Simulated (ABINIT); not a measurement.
**Positron calculation of TlI (part 1 of 2)**

- system: TlI (Pm-3m, 2 atoms in the cell)
- method: Kohn-Sham DFT of a periodic cell, PBE, JTH PAW PBE v2.0, no spin polarisation (ABINIT 10.8.3)

The structure derives from an entry of the Crystallography Open Database.

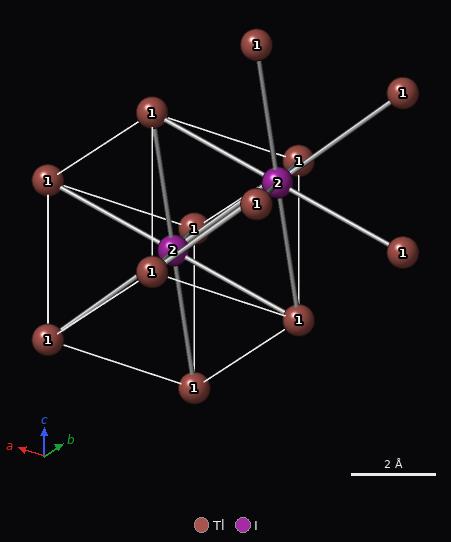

Figure 1. The structure as given in the input (ball-and-stick view of the cell of the calculation, repeated 1 × 2 × 1, seen at an oblique angle; atoms are numbered from 1 in the order of the input). Near neighbours in the crystal (not all of them lie inside the picture): Tl has 8 I at 3.72 Å; I has 8 Tl at 3.72 Å.

### Results in brief

```tsv
quantity	value
outcome	converged
space group (tolerance 0.01 Å)	Pm-3m (221)
electrons treated	20
free energy	−1712.8890 eV
positron lifetime (one of the program's estimates)	274.9 ps
Fermi energy of the self-consistent step	−0.412 eV
gap on the k-point mesh	1.95 eV
pressure	0.01 GPa
largest force (length of the vector)	under 0.001 eV/Å
hardware	1 thread of Arm Neoverse V2, 24 GiB of memory available, shared host
wall time	11 s
peak memory	0.11 GiB
```

### Notes

Points of doubt noted for this run: PAW basis incomplete for positron. Spin–orbit coupling is left out, which matters for Tl.

### Input file
```
# Datasets
ndtset 2

# Pseudopotentials
pp_dirpath "./"
pseudos "Tl.GGA_PBE-JTH.xml, I.GGA_PBE-JTH.xml"

# Structure
acell 3*1.0 Angstrom
rprim
     4.2943962200     0.0000000000     0.0000000000
     0.0000000000     4.2943962200     0.0000000000
     0.0000000000     0.0000000000     4.2943962200
ntypat 2
znucl 81 53
natom 2
typat 1 2
chkprim 0
chksymtnons 0
tolsym 1.0e-6
xred
            0.0            0.0            0.0
            1/2            1/2            1/2

# Plane-wave basis
ecut 22.0
pawecutdg 44.0
ecutsm 0.5

# Exchange and correlation
ixc 11

# SCF cycle
nstep 80

# Output
iomode 3
prteig 0
prtebands 0
prtwf 0

# Dataset 1: electrons
kptopt1 1
ngkpt1 4 4 4
nshiftk1 1
shiftk1 0.0 0.0 0.0
nband1 14
occopt1 3
tsmear1 0.05 eV
tolvrs1 1.0e-10
prtden1 1

# Dataset 2: positron in the electrons' density
positron2 1
ixcpositron2 3
getden2 1
kptopt2 0
nkpt2 1
kpt2 0.0 0.0 0.0
nband2 1
occopt2 2
occ2 1.0
posocc2 1.0
toldfe2 1.0e-7
nline2 10
nnsclo2 2
optforces2 0
optstress2 0
prtden2 0
```

Command:
```bash
abinit run.abi > log 2>&1
```

### What the program printed
```
.Version 10.8.3 of ABINIT
 DATASET    1 : space group Pm -3 m (#221); Bravais cP (primitive cubic)
================================================================================
 Values of the parameters that define the memory need for DATASET  1.
     intxc =       0    ionmov =       0      iscf =      17    lmnmax =      18
     lnmax =       6     mgfft =      36  mpssoang =       3    mqgrid =    3001
     natom =       2  nloc_mem =       2    nspden =       1   nspinor =       1
    nsppol =       1      nsym =      48    n1xccc =       1    ntypat =       2
    occopt =       3   xclevel =       2
       mpw =        2657          nfft =       46656          nkpt =          10
 PAW method is used; the additional fine FFT grid is defined by:
   mgfftf=        50    nfftf =    125000
================================================================================
================================================================================

 DATASET    2 : space group Pm -3 m (#221); Bravais cP (primitive cubic)
================================================================================
 Values of the parameters that define the memory need for DATASET  2.
     intxc =       0    ionmov =       0      iscf =      17    lmnmax =      18
     lnmax =       6     mgfft =      36  mpssoang =       3    mqgrid =    3001
     natom =       2  nloc_mem =       2    nspden =       1   nspinor =       1
    nsppol =       1      nsym =      48    n1xccc =       1    ntypat =       2
    occopt =       2   xclevel =       2
       mpw =        1301          nfft =       46656          nkpt =           1
 PAW method is used; the additional fine FFT grid is defined by:
   mgfftf=        50    nfftf =    125000
================================================================================
================================================================================

--------------------------------------------------------------------------------
------------- Echo of variables that govern the present computation ------------
--------------------------------------------------------------------------------
 -outvars: echo values of preprocessed input variables --------
            acell      1.8897261259E+00  1.8897261259E+00  1.8897261259E+00 Bohr
              amu      2.04383300E+02  1.26904470E+02
          chkprim           0
      chksymtnons           0
             ecut      2.20000000E+01 Hartree
           ecutsm      5.00000000E-01 Hartree
           getden1          0
           getden2          1
              ixc          11
      ixcpositron1          1
      ixcpositron2          3
           jdtset        1    2
           kptopt1          1
           kptopt2          0
         kptrlatt        4    0    0      0    4    0      0    0    4
          kptrlen1     3.24609309E+01
          kptrlen2     3.00000000E+01
            natom           2
            nband1         14
            nband2          1
           ndtset           2
            ngfft          36      36      36
          ngfftdg          50      50      50
             nkpt1         10
             nkpt2          1
            nline1          4
            nline2         10
           nnsclo1          0
           nnsclo2          2
            nstep          80
             nsym          48
           ntypat           2
           occopt1          3
           occopt2          2
        optforces1          2
        optforces2          0
        optstress1          1
        optstress2          0
        pawecutdg      4.40000000E+01 Hartree
         positron1          0
         positron2          1
           prtden1          1
           prtden2          0
        prtebands           0
           prteig           0
            prtwf           0
            rprim      4.2943962200E+00  0.0000000000E+00  0.0000000000E+00
                       0.0000000000E+00  4.2943962200E+00  0.0000000000E+00
                       0.0000000000E+00  0.0000000000E+00  4.2943962200E+00
           shiftk1     0.00000000E+00  0.00000000E+00  0.00000000E+00
           shiftk2     5.00000000E-01  5.00000000E-01  5.00000000E-01
          spgroup         221
           toldfe1     0.00000000E+00 Hartree
           toldfe2     1.00000000E-07 Hartree
           tolsym      1.00000000E-06
           tolvrs1     1.00000000E-10
           tolvrs2     0.00000000E+00
           tsmear1     1.83746611E-03 Hartree
           tsmear2     1.00000000E-02 Hartree
            typat      1  2
           useylm           1
           xangst      0.0000000000E+00  0.0000000000E+00  0.0000000000E+00
                       2.1471981100E+00  2.1471981100E+00  2.1471981100E+00
            xcart      0.0000000000E+00  0.0000000000E+00  0.0000000000E+00
                       4.0576163660E+00  4.0576163660E+00  4.0576163660E+00
             xred      0.0000000000E+00  0.0000000000E+00  0.0000000000E+00
                       5.0000000000E-01  5.0000000000E-01  5.0000000000E-01
            znucl       81.00000   53.00000

================================================================================

 chkinp: Checking input parameters for consistency, jdtset=   1.

 chkinp: Checking input parameters for consistency, jdtset=   2.

================================================================================
== DATASET  1 ==================================================================

--- !DatasetInfo
iteration_state: {dtset: 1, }
dimensions: {natom: 2, nkpt: 10, mband: 14, nsppol: 1, nspinor: 1, nspden: 1, mpw: 2657, }
cutoff_energies: {ecut:  22.0, pawecutdg:  44.0, }
electrons: {nelect:   2.00000000E+01, charge:   0.00000000E+00, occopt:   3.00000000E+00, tsmear:   1.83746611E-03, }
meta: {optdriver: 0, ionmov: 0, optcell: 0, iscf: 17, paral_kgb: 0, }
...

 Exchange-correlation functional for the present dataset will be:
  GGA: Perdew-Burke-Ernzerhof functional - ixc=11
  J.P.Perdew, K.Burke, M.Ernzerhof, PRL 77, 3865 (1996)

 Real(R)+Recip(G) space primitive vectors, cartesian coordinates (Bohr,Bohr^-1):
 R(1)=  8.1152327  0.0000000  0.0000000  G(1)=  0.1232251  0.0000000  0.0000000
 R(2)=  0.0000000  8.1152327  0.0000000  G(2)=  0.0000000  0.1232251  0.0000000
 R(3)=  0.0000000  0.0000000  8.1152327  G(3)=  0.0000000  0.0000000  0.1232251
 Unit cell volume ucvol=  5.3444490E+02 bohr^3
 Angles (23,13,12)=  9.00000000E+01  9.00000000E+01  9.00000000E+01 degrees

 Coarse grid specifications (used for wave-functions):

 getcut: wavevector=  0.0000  0.0000  0.0000  ngfft=  36  36  36
         ecut(hartree)=     22.000   => boxcut(ratio)=   2.10100

 Fine grid specifications (used for densities):

 getcut: wavevector=  0.0000  0.0000  0.0000  ngfft=  50  50  50
         ecut(hartree)=     44.000   => boxcut(ratio)=   2.06337

--- Pseudopotential description ------------------------------------------------
- pspini: atom type   1  psp file is ./Tl.GGA_PBE-JTH.xml
 Pseudopotential format is: paw10
 basis_size (lnmax)=  6 (lmn_size= 18), orbitals=   0   0   1   1   2   2
 Spheres core radius: rc_sph= 2.41559714
 Shapefunction is BESSEL type: shapef(r,l)=aa(1,l)*jl(q(1,l)*r)+aa(2,l)*jl(q(2,l)*r)
 Radius for shape functions =  2.01775809
 Compensation charge density is not taken into account in XC energy/potential

- pspini: atom type   2  psp file is ./I.GGA_PBE-JTH.xml
 Pseudopotential format is: paw10
 basis_size (lnmax)=  4 (lmn_size=  8), orbitals=   0   0   1   1
 Spheres core radius: rc_sph= 2.30022271
 Shapefunction is SIN type: shapef(r)=[sin(pi*r/rshp)/(pi*r/rshp)]**2
 Radius for shape functions =  2.10879093
 Compensation charge density is not taken into account in XC energy/potential

   2.11572115E+03                                ecore*ucvol(ha*bohr**3)
--------------------------------------------------------------------------------

================================================================================

--- !BeginCycle
iteration_state: {dtset: 1, }
solver: {iscf: 17, nstep: 80, nline: 4, wfoptalg: 10, }
tolerances: {tolvrs: 1.00E-10, }
...

     iter   Etot(hartree)      deltaE(h)  residm     nres2
 ETOT  1  -62.437281261532    -6.244E+01 1.126E+00 1.617E+00
 ETOT  2  -62.956972924726    -5.197E-01 7.441E-02 1.282E+00
 ETOT  3  -62.949835469378     7.137E-03 2.204E-02 3.432E-01
 ETOT  4  -62.947885848457     1.950E-03 5.650E-04 8.976E-02
 ETOT  5  -62.947425369263     4.605E-04 4.100E-03 2.988E-03
 ETOT  6  -62.947500961321    -7.559E-05 3.527E-04 4.679E-04
 ETOT  7  -62.947508033311    -7.072E-06 2.412E-04 1.816E-04
 ETOT  8  -62.947508775592    -7.423E-07 1.220E-04 1.082E-04
 ETOT  9  -62.947508236616     5.390E-07 3.541E-05 1.078E-06
 ETOT 10  -62.947508327466    -9.085E-08 1.480E-05 6.454E-07
 ETOT 11  -62.947508329280    -1.814E-09 1.430E-06 5.912E-08
 ETOT 12  -62.947508330004    -7.239E-10 9.093E-07 2.804E-08
 ETOT 13  -62.947508330089    -8.536E-11 1.012E-07 1.680E-09
 ETOT 14  -62.947508330076     1.356E-11 2.693E-07 1.089E-10
 ETOT 15  -62.947508330069     6.494E-12 1.652E-08 2.724E-11

 At SCF step   15       nres2   =  2.72E-11 < tolvrs=  1.00E-10 =>converged.

 Cartesian components of stress tensor (hartree/bohr^3)
  sigma(1 1)= -1.73663856E-07  sigma(3 2)=  0.00000000E+00
  sigma(2 2)= -1.73663856E-07  sigma(3 1)=  0.00000000E+00
  sigma(3 3)= -1.73663856E-07  sigma(2 1)=  0.00000000E+00

--- !ResultsGS
iteration_state: {dtset: 1, }
comment   : Summary of ground state results
lattice_vectors:
- [  8.1152327,   0.0000000,   0.0000000, ]
- [  0.0000000,   8.1152327,   0.0000000, ]
- [  0.0000000,   0.0000000,   8.1152327, ]
lattice_lengths: [   8.11523,    8.11523,    8.11523, ]
lattice_angles: [ 90.000,  90.000,  90.000, ] # degrees, (23, 13, 12)
lattice_volume:   5.3444490E+02
convergence: {deltae:  6.494E-12, res2:  2.724E-11, residm:  1.652E-08, diffor: null, }
etotal    :  -6.29475083E+01
entropy   :   0.00000000E+00
fermie    :  -1.51470857E-02
cartesian_stress_tensor: # hartree/bohr^3
- [ -1.73663856E-07,   0.00000000E+00,   0.00000000E+00, ]
- [  0.00000000E+00,  -1.73663856E-07,   0.00000000E+00, ]
- [  0.00000000E+00,   0.00000000E+00,  -1.73663856E-07, ]
pressure_GPa:   5.1094E-03
xred      :
- [  0.0000E+00,   0.0000E+00,   0.0000E+00, Tl]
- [  5.0000E-01,   5.0000E-01,   5.0000E-01,  I]
cartesian_forces: # hartree/bohr
- [ -0.00000000E+00,  -0.00000000E+00,  -0.00000000E+00, ]
- [ -0.00000000E+00,  -0.00000000E+00,  -0.00000000E+00, ]
force_length_stats: {min:   0.00000000E+00, max:   0.00000000E+00, mean:   0.00000000E+00, }
...

 Integrated electronic density in atomic spheres:
 ------------------------------------------------
 Atom  Sphere_radius  Integrated_density
    1        2.41560         10.65660383
    2        2.30022          3.96056458

================================================================================

 ----iterations are completed or convergence reached----
```
